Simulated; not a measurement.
## Molecular dynamics, with input and output: CH$_{4}$Cl$_{3}$InO (part 1 of 3)

The run: molecular dynamics of CH$_{4}$Cl$_{3}$InO, SMILES C[OH+][In-]([Cl])([Cl])[Cl]. Method and program: RKS PBE-d3bj/def2-SVP.

The geometry comes from this level: PBE0-D4/def2-TZVP. Figures and captions count atoms from 1; the log counts them from 0 in places.

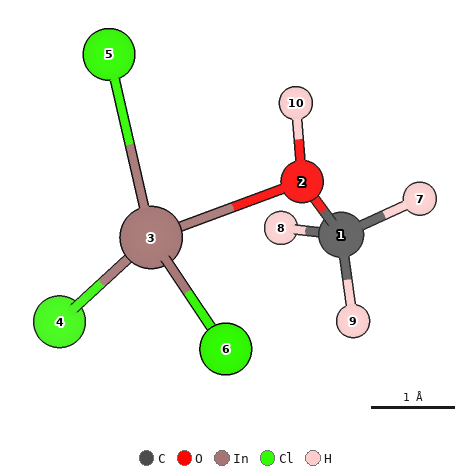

**Figure 1.** The structure as given in the input (ball-and-stick view, seen at a tilt; atoms are numbered from 1 in the order of the input). Sticks mark near contacts. Bond lengths as drawn: Cl–In 2.31 to 2.33 Å, C–H 1.09 Å, C–O 1.43 Å, H–O 0.96 Å and In–O 2.27 Å.

### Input file
```yaml
crystal:
  periodic: [false, false, false]
  atoms:
    - {symbol: C, position_ang: [0.477719, -1.231054, 0.804559]}
    - {symbol: O, position_ang: [0.759282, 0.035198, 0.192649]}
    - {symbol: In, position_ang: [-0.826292, 1.345446, -0.756070]}
    - {symbol: Cl, position_ang: [-2.348273, -0.328914, -1.276479]}
    - {symbol: Cl, position_ang: [0.700846, 1.973291, -2.396144]}
    - {symbol: Cl, position_ang: [-1.363337, 2.798403, 0.954985]}
    - {symbol: H, position_ang: [1.379530, -1.608501, 1.287268]}
    - {symbol: H, position_ang: [0.102041, -1.944133, 0.069734]}
    - {symbol: H, position_ang: [-0.286521, -1.050931, 1.557283]}
    - {symbol: H, position_ang: [1.488103, -0.040005, -0.434683]}
basis:
  gaussian: {orbitals: def2-SVP}
hamiltonian: {xc: {name: PBE}, dispersion: d3bj}
md: {timestep: 0.5 fs, n_steps: 50, ensemble: nve, temperature: 1500, initial_velocities: maxwell_boltzmann, seed: 926}
```

Launched with:
```bash
dft run in.yaml --threads 4 --pin off --events-out ev --progress --plain --max-ram 11315MiB
```

### What the program printed
```
Functional definition: PBE
  name "PBE"
  cite "Perdew, Burke & Ernzerhof, Phys. Rev. Lett. 77, 3865 (1996) doi:10.1103/PhysRevLett.77.3865"
  parent pbe
  parameter kappa = 0.804
  parameter beta = 0.06672455060314922
  exchange = pbe_x(kappa = kappa, mu = beta*pi^2/3)
  correlation = pbe_c(beta = beta)
1434 factors; their error is unknown
mean field evaluation 1: about -45856.3041 eV, gradient 5.1e1 eV
mean field evaluation 2: about -45845.8113 eV, gradient 8.8e1 eV
mean field evaluation 4: about -45862.1570 eV, gradient 4.6e0 eV
mean field evaluation 8: about -45862.1988 eV, gradient 1.1e-1 eV
mean field evaluation 16: about -45862.1386 eV, gradient 1.1e-4 eV
mean field -45862.13855709 eV, -1685.4025054990 hartree, gradient 3.2e-5 eV, S^2 0.000000; 0 other end points of the search recorded, 0 dependent functions left out
the calculation of the forces begins
reference -45862.13860916 eV, -1685.4025074127 hartree; 45, 45 occupied and 83, 83 virtual orbitals, 1434 factors
md step     0: t =     0.00 fs  T =  1500.0 K  F+E_penalty+E_count = -45862.41999583 eV  E_kin = 1.551120 eV  conserved = -45860.86887584 eV  (27 SCF iters)
these checks for a lower state are left out or cut short: starts, cluster_reference, orbital_swaps, neighbouring_geometries, increment
1434 factors; their error is unknown
mean field -45862.10590170 eV, -1685.4013054354 hartree, gradient 1.2e-5 eV, S^2 0.000000; 0 other end points of the search recorded, 0 dependent functions left out
the calculation of the forces begins
reference -45862.10595372 eV, -1685.4013073473 hartree; 45, 45 occupied and 83, 83 virtual orbitals, 1434 factors
md step     1: t =     0.50 fs  T =  1469.6 K  F+E_penalty+E_count = -45862.38694093 eV  E_kin = 1.519642 eV  conserved = -45860.86729895 eV  (29 SCF iters, 3 dispersion substeps)
[... from here on the SCF iterations and repeated set-up lines of each step are left out, up to the last step ...]
md step     2: t =     1.00 fs  T =  1378.2 K  F+E_penalty+E_count = -45862.28971335 eV  E_kin = 1.425152 eV  conserved = -45860.86456092 eV  (28 SCF iters, 3 dispersion substeps)
md step     3: t =     1.50 fs  T =  1263.4 K  F+E_penalty+E_count = -45862.16838972 eV  E_kin = 1.306415 eV  conserved = -45860.86197469 eV  (29 SCF iters, 3 dispersion substeps)
md step     4: t =     2.00 fs  T =  1162.2 K  F+E_penalty+E_count = -45862.06221156 eV  E_kin = 1.201796 eV  conserved = -45860.86041526 eV  (30 SCF iters, 3 dispersion substeps)
md step     5: t =     2.50 fs  T =  1098.0 K  F+E_penalty+E_count = -45861.99556000 eV  E_kin = 1.135407 eV  conserved = -45860.86015274 eV  (30 SCF iters, 3 dispersion substeps)
md step     6: t =     3.00 fs  T =  1075.8 K  F+E_penalty+E_count = -45861.97329320 eV  E_kin = 1.112450 eV  conserved = -45860.86084344 eV  (29 SCF iters, 3 dispersion substeps)
md step     7: t =     3.50 fs  T =  1086.4 K  F+E_penalty+E_count = -45861.98531284 eV  E_kin = 1.123418 eV  conserved = -45860.86189505 eV  (29 SCF iters, 3 dispersion substeps)
md step     8: t =     4.00 fs  T =  1114.2 K  F+E_penalty+E_count = -45862.01514171 eV  E_kin = 1.152217 eV  conserved = -45860.86292509 eV  (29 SCF iters, 3 dispersion substeps)
md step     9: t =     4.50 fs  T =  1143.1 K  F+E_penalty+E_count = -45862.04594153 eV  E_kin = 1.182030 eV  conserved = -45860.86391181 eV  (29 SCF iters, 3 dispersion substeps)
md step    10: t =     5.00 fs  T =  1157.2 K  F+E_penalty+E_count = -45862.06163631 eV  E_kin = 1.196663 eV  conserved = -45860.86497365 eV  (28 SCF iters, 3 dispersion substeps)
md step    11: t =     5.50 fs  T =  1141.4 K  F+E_penalty+E_count = -45862.04622562 eV  E_kin = 1.180270 eV  conserved = -45860.86595543 eV  (30 SCF iters, 3 dispersion substeps)
md step    12: t =     6.00 fs  T =  1084.2 K  F+E_penalty+E_count = -45861.98723202 eV  E_kin = 1.121150 eV  conserved = -45860.86608209 eV  (29 SCF iters, 3 dispersion substeps)
md step    13: t =     6.50 fs  T =   989.6 K  F+E_penalty+E_count = -45861.88760359 eV  E_kin = 1.023356 eV  conserved = -45860.86424800 eV  (29 SCF iters, 3 dispersion substeps)
md step    14: t =     7.00 fs  T =   889.4 K  F+E_penalty+E_count = -45861.78023257 eV  E_kin = 0.919662 eV  conserved = -45860.86057095 eV  (29 SCF iters, 3 dispersion substeps)
md step    15: t =     7.50 fs  T =   836.3 K  F+E_penalty+E_count = -45861.72261705 eV  E_kin = 0.864829 eV  conserved = -45860.85778851 eV  (29 SCF iters, 3 dispersion substeps)
md step    16: t =     8.00 fs  T =   867.6 K  F+E_penalty+E_count = -45861.75600950 eV  E_kin = 0.897193 eV  conserved = -45860.85881664 eV  (30 SCF iters, 3 dispersion substeps)
md step    17: t =     8.50 fs  T =   969.6 K  F+E_penalty+E_count = -45861.86521749 eV  E_kin = 1.002600 eV  conserved = -45860.86261740 eV  (29 SCF iters, 3 dispersion substeps)
md step    18: t =     9.00 fs  T =  1089.8 K  F+E_penalty+E_count = -45861.99270471 eV  E_kin = 1.126979 eV  conserved = -45860.86572541 eV  (28 SCF iters, 3 dispersion substeps)
md step    19: t =     9.50 fs  T =  1180.8 K  F+E_penalty+E_count = -45862.08755884 eV  E_kin = 1.220994 eV  conserved = -45860.86656525 eV  (29 SCF iters, 3 dispersion substeps)
md step    20: t =    10.00 fs  T =  1223.7 K  F+E_penalty+E_count = -45862.13127092 eV  E_kin = 1.265415 eV  conserved = -45860.86585611 eV  (30 SCF iters, 3 dispersion substeps)
md step    21: t =    10.50 fs  T =  1223.9 K  F+E_penalty+E_count = -45862.13029888 eV  E_kin = 1.265573 eV  conserved = -45860.86472548 eV  (30 SCF iters, 3 dispersion substeps)
md step    22: t =    11.00 fs  T =  1195.6 K  F+E_penalty+E_count = -45862.10001014 eV  E_kin = 1.236297 eV  conserved = -45860.86371300 eV  (30 SCF iters, 3 dispersion substeps)
md step    23: t =    11.50 fs  T =  1153.6 K  F+E_penalty+E_count = -45862.05573252 eV  E_kin = 1.192894 eV  conserved = -45860.86283815 eV  (30 SCF iters, 3 dispersion substeps)
md step    24: t =    12.00 fs  T =  1111.5 K  F+E_penalty+E_count = -45862.01135913 eV  E_kin = 1.149378 eV  conserved = -45860.86198103 eV  (30 SCF iters, 3 dispersion substeps)
md step    25: t =    12.50 fs  T =  1082.2 K  F+E_penalty+E_count = -45861.98030707 eV  E_kin = 1.119102 eV  conserved = -45860.86120525 eV  (30 SCF iters, 3 dispersion substeps)
md step    26: t =    13.00 fs  T =  1076.6 K  F+E_penalty+E_count = -45861.97414949 eV  E_kin = 1.113297 eV  conserved = -45860.86085272 eV  (30 SCF iters, 3 dispersion substeps)
md step    27: t =    13.50 fs  T =  1098.8 K  F+E_penalty+E_count = -45861.99756845 eV  E_kin = 1.136224 eV  conserved = -45860.86134437 eV  (30 SCF iters, 3 dispersion substeps)
md step    28: t =    14.00 fs  T =  1140.8 K  F+E_penalty+E_count = -45862.04248090 eV  E_kin = 1.179649 eV  conserved = -45860.86283161 eV  (30 SCF iters, 3 dispersion substeps)
md step    29: t =    14.50 fs  T =  1181.1 K  F+E_penalty+E_count = -45862.08629398 eV  E_kin = 1.221313 eV  conserved = -45860.86498135 eV  (30 SCF iters, 3 dispersion substeps)
md step    30: t =    15.00 fs  T =  1190.0 K  F+E_penalty+E_count = -45862.09749485 eV  E_kin = 1.230523 eV  conserved = -45860.86697170 eV  (29 SCF iters, 3 dispersion substeps)
md step    31: t =    15.50 fs  T =  1142.3 K  F+E_penalty+E_count = -45862.04878759 eV  E_kin = 1.181213 eV  conserved = -45860.86757448 eV  (30 SCF iters, 3 dispersion substeps)
md step    32: t =    16.00 fs  T =  1034.9 K  F+E_penalty+E_count = -45861.93579938 eV  E_kin = 1.070158 eV  conserved = -45860.86564165 eV  (30 SCF iters, 3 dispersion substeps)
md step    33: t =    16.50 fs  T =   900.1 K  F+E_penalty+E_count = -45861.79240176 eV  E_kin = 0.930802 eV  conserved = -45860.86159993 eV  (30 SCF iters)
md step    34: t =    17.00 fs  T =   795.5 K  F+E_penalty+E_count = -45861.68111999 eV  E_kin = 0.822620 eV  conserved = -45860.85850001 eV  (29 SCF iters)
md step    35: t =    17.50 fs  T =   762.9 K  F+E_penalty+E_count = -45861.64809786 eV  E_kin = 0.788899 eV  conserved = -45860.85919919 eV  (30 SCF iters)
md step    36: t =    18.00 fs  T =   794.1 K  F+E_penalty+E_count = -45861.68358637 eV  E_kin = 0.821115 eV  conserved = -45860.86247147 eV  (30 SCF iters)
md step    37: t =    18.50 fs  T =   844.7 K  F+E_penalty+E_count = -45861.73840314 eV  E_kin = 0.873457 eV  conserved = -45860.86494605 eV  (29 SCF iters)
md step    38: t =    19.00 fs  T =   876.5 K  F+E_penalty+E_count = -45861.77161610 eV  E_kin = 0.906362 eV  conserved = -45860.86525378 eV  (30 SCF iters)
md step    39: t =    19.50 fs  T =   879.1 K  F+E_penalty+E_count = -45861.77327470 eV  E_kin = 0.909075 eV  conserved = -45860.86419958 eV  (30 SCF iters)
md step    40: t =    20.00 fs  T =   863.0 K  F+E_penalty+E_count = -45861.75537487 eV  E_kin = 0.892428 eV  conserved = -45860.86294668 eV  (30 SCF iters)
md step    41: t =    20.50 fs  T =   844.2 K  F+E_penalty+E_count = -45861.73504729 eV  E_kin = 0.872919 eV  conserved = -45860.86212836 eV  (30 SCF iters)
md step    42: t =    21.00 fs  T =   834.0 K  F+E_penalty+E_count = -45861.72430485 eV  E_kin = 0.862428 eV  conserved = -45860.86187645 eV  (31 SCF iters)
md step    43: t =    21.50 fs  T =   836.7 K  F+E_penalty+E_count = -45861.72730703 eV  E_kin = 0.865264 eV  conserved = -45860.86204345 eV  (31 SCF iters)
md step    44: t =    22.00 fs  T =   850.8 K  F+E_penalty+E_count = -45861.74217967 eV  E_kin = 0.879813 eV  conserved = -45860.86236657 eV  (31 SCF iters)
md step    45: t =    22.50 fs  T =   872.4 K  F+E_penalty+E_count = -45861.76478837 eV  E_kin = 0.902181 eV  conserved = -45860.86260692 eV  (30 SCF iters)
md step    46: t =    23.00 fs  T =   898.8 K  F+E_penalty+E_count = -45861.79215827 eV  E_kin = 0.929436 eV  conserved = -45860.86272199 eV  (30 SCF iters)
md step    47: t =    23.50 fs  T =   928.3 K  F+E_penalty+E_count = -45861.82295598 eV  E_kin = 0.959966 eV  conserved = -45860.86298988 eV  (30 SCF iters)
md step    48: t =    24.00 fs  T =   957.0 K  F+E_penalty+E_count = -45861.85348509 eV  E_kin = 0.989642 eV  conserved = -45860.86384318 eV  (30 SCF iters)
md step    49: t =    24.50 fs  T =   973.6 K  F+E_penalty+E_count = -45861.87207357 eV  E_kin = 1.006820 eV  conserved = -45860.86525308 eV  (30 SCF iters)
these checks for a lower state are left out or cut short: starts, cluster_reference, orbital_swaps, neighbouring_geometries, increment
1434 factors; their error is unknown
mean field -45861.60119992 eV, -1685.3827579873 hartree, gradient 1.3e-5 eV, S^2 0.000000; 0 other end points of the search recorded, 0 dependent functions left out
the calculation of the forces begins
reference -45861.60125235 eV, -1685.3827599139 hartree; 45, 45 occupied and 83, 83 virtual orbitals, 1434 factors
1434 factors; their error is unknown
mean field evaluation 416: about -45861.6600 eV, gradient 6.6e-1 eV
mean field -45861.60119992 eV, -1685.3827579873 hartree, gradient 1.3e-5 eV, S^2 0.000000; 1 other end points of the search recorded, 0 dependent functions left out
the calculation of the forces begins
reference -45861.60125235 eV, -1685.3827599139 hartree; 45, 45 occupied and 83, 83 virtual orbitals, 1434 factors
md step    50: t =    25.00 fs  T =   961.8 K  F+E_penalty+E_count = -45861.86071400 eV  E_kin = 0.994586 eV  conserved = -45860.86612754 eV  (29 SCF iters)
```

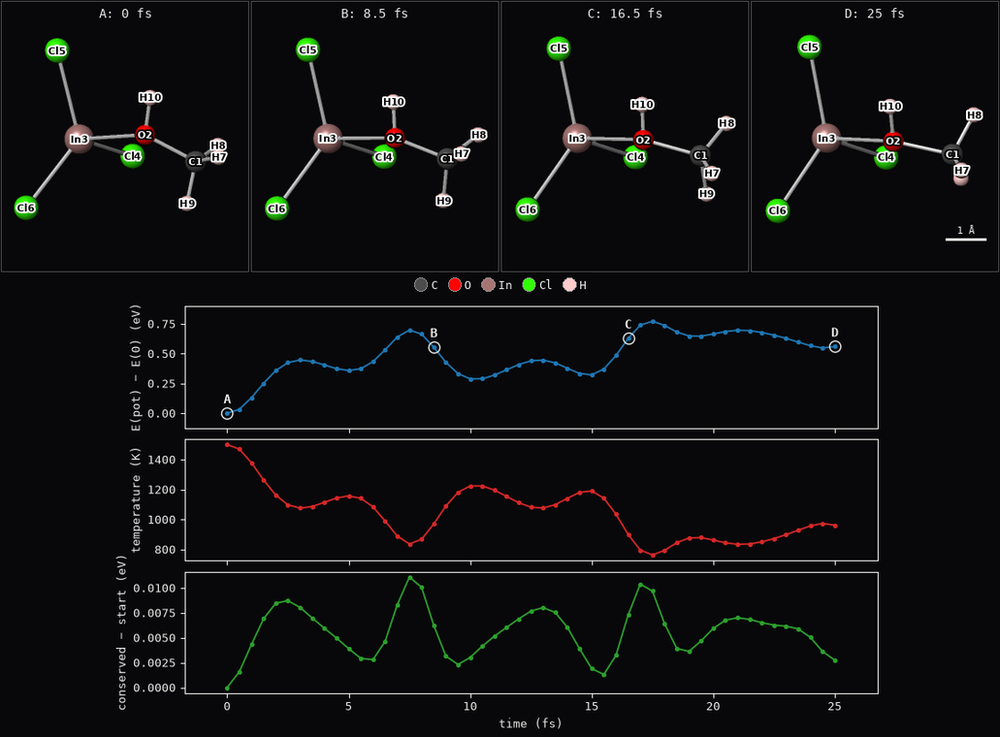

**Figure 2.** Frames of the molecular dynamics (ball-and-stick, seen at a tilt) above the curves, on which the letters mark them. The trajectory kept here has 51 frames over 25 fs. The temperature starts at 1500 K, ranges from 763 to 1500 K and averages 947 K over the second half. The potential energy ends 0.559 eV above its first value. The conserved quantity stays within 0.011 eV. After an unweighted best fit of the last frame on the first, the root-mean-square displacement is 0.48 Å, and H8 has moved furthest (0.87 Å).

```
Total energy: -45861.86076642 eV, -1685.3922968804 hartree
Atom 0 at     0.798467    -1.347266     0.864766 Å, force    -0.880607     1.199069    -4.324452 eV/Å
Atom 1 at     0.645615     0.068379     0.347625 Å, force    -0.312101    -1.438812     1.442690 eV/Å
Atom 2 at    -0.818814     1.414360    -0.773395 Å, force    -1.522167    -1.535579    -0.233227 eV/Å
Atom 3 at    -2.540898    -0.432527    -1.349348 Å, force     1.186157     1.237760     0.393059 eV/Å
Atom 4 at     0.768314     1.894760    -2.450786 Å, force     0.107447     0.022580     0.030633 eV/Å
Atom 5 at    -1.354223     2.786196     1.048064 Å, force    -0.055569     0.196602     0.013658 eV/Å
Atom 6 at     1.365842    -1.386546     1.733486 Å, force     1.148491     0.138457     2.380449 eV/Å
Atom 7 at     1.321060    -1.907374     0.033133 Å, force    -0.270231     0.148231     0.628733 eV/Å
Atom 8 at    -0.214885    -1.716358     0.898557 Å, force    -0.747564    -0.436581     0.507444 eV/Å
Atom 9 at     1.422529     0.210109    -0.178410 Å, force     1.346144     0.468272    -0.838988 eV/Å
Dipole moment:     0.874561    -0.554055     0.389070 e Å
```

### Trajectory as extended XYZ (Å, eV, eV/Å), 51 frames, from step=0 to step=50
```
10
Properties=species:S:1:pos:R:3:forces:R:3 step=0 time_fs=0.0 energy=-45862.42000 temperature=1500.0
C     0.4777   -1.2311    0.8046    0.1155   0.3411  -0.2522
O     0.7593    0.0352    0.1926   -0.2700   0.1434   0.5258
In   -0.8263    1.3454   -0.7561   -0.0365   0.0371  -0.0372
Cl   -2.3483   -0.3289   -1.2765   -0.4143  -0.4877  -0.1410
Cl    0.7008    1.9733   -2.3961    0.4384   0.1516  -0.4432
Cl   -1.3633    2.7984    0.9550   -0.1621   0.4441   0.5164
H     1.3795   -1.6085    1.2873    0.4676  -0.2424   0.2910
H     0.1020   -1.9441    0.0697   -0.2427  -0.4448  -0.3620
H    -0.2865   -1.0509    1.5573   -0.4172   0.0614   0.4194
H     1.4881   -0.0400   -0.4347    0.5213  -0.0037  -0.5170
10
Properties=species:S:1:pos:R:3:forces:R:3 step=1 time_fs=0.5 energy=-45862.38694 temperature=1469.6
C     0.4829   -1.2315    0.8064   -0.2307   0.2712  -1.0403
O     0.7553    0.0342    0.1996    0.8247   0.2613  -0.6427
In   -0.8256    1.3473   -0.7564   -0.1076  -0.0754  -0.0344
Cl   -2.3528   -0.3317   -1.2782   -0.3461  -0.4098  -0.1185
Cl    0.7014    1.9715   -2.3966    0.4577   0.1491  -0.4509
Cl   -1.3629    2.7974    0.9561   -0.1658   0.4549   0.5220
H     1.3802   -1.5814    1.2675    1.1016  -0.5435   0.8096
H     0.1379   -1.9670    0.0689   -0.2404  -0.2515  -0.2575
H    -0.2905   -1.0592    1.5365   -0.6503   0.0614   0.7117
H     1.5050   -0.0317   -0.4564   -0.6430   0.0823   0.5011
10
Properties=species:S:1:pos:R:3:forces:R:3 step=2 time_fs=1.0 energy=-45862.28971 temperature=1378.2
C     0.4880   -1.2318    0.8079   -0.5893   0.1354  -1.7496
O     0.7514    0.0332    0.2064    1.6023   0.4281  -1.5666
In   -0.8249    1.3492   -0.7566   -0.1775  -0.1842  -0.0318
Cl   -2.3574   -0.3345   -1.2799   -0.2794  -0.3336  -0.0964
Cl    0.7019    1.9698   -2.3970    0.4767   0.1461  -0.4578
Cl   -1.3624    2.7964    0.9572   -0.1692   0.4649   0.5268
H     1.3834   -1.5555    1.2496    1.6868  -0.7997   1.2868
H     0.1732   -1.9904    0.0674   -0.2328  -0.0180  -0.1181
H    -0.2960   -1.0674    1.5174   -0.8237   0.0432   0.9367
H     1.5203   -0.0232   -0.4769   -1.4939   0.1178   1.2700
10
Properties=species:S:1:pos:R:3:forces:R:3 step=3 time_fs=1.5 energy=-45862.16839 temperature=1263.4
C     0.4930   -1.2322    0.8092   -0.8622  -0.0739  -2.2747
O     0.7478    0.0322    0.2131    2.0910   0.6213  -2.2543
In   -0.8242    1.3510   -0.7569   -0.2476  -0.2873  -0.0301
Cl   -2.3620   -0.3373   -1.2816   -0.2139  -0.2595  -0.0747
Cl    0.7025    1.9681   -2.3975    0.4947   0.1426  -0.4637
Cl   -1.3620    2.7954    0.9583   -0.1722   0.4740   0.5310
H     1.3907   -1.5316    1.2348    2.1015  -0.9732   1.6614
H     0.2079   -2.0139    0.0656   -0.2303   0.2339   0.0341
H    -0.3035   -1.0754    1.5005   -0.9041   0.0045   1.0693
H     1.5320   -0.0144   -0.4943   -2.0570   0.1177   1.8016
10
Properties=species:S:1:pos:R:3:forces:R:3 step=4 time_fs=2.0 energy=-45862.06221 temperature=1162.2
C     0.4978   -1.2325    0.8100   -0.9555  -0.3549  -2.5408
O     0.7445    0.0314    0.2193    2.3520   0.8211  -2.7459
In   -0.8236    1.3529   -0.7572   -0.3186  -0.3834  -0.0299
Cl   -2.3666   -0.3402   -1.2833   -0.1496  -0.1875  -0.0531
Cl    0.7031    1.9663   -2.3980    0.5109   0.1391  -0.4683
Cl   -1.3615    2.7945    0.9595   -0.1748   0.4819   0.5344
H     1.4030   -1.5100    1.2240    2.2355  -1.0422   1.8850
H     0.2421   -2.0369    0.0639   -0.2384   0.4840   0.1801
H    -0.3131   -1.0835    1.4863   -0.8709  -0.0533   1.0985
H     1.5388   -0.0054   -0.5075   -2.3905   0.0952   2.1400
```

A run of the calculation behind this (10 atoms in its input) needed 1.7 min of wall time on 4 threads of Arm Neoverse V1. The host was shared, and the program was a development build.
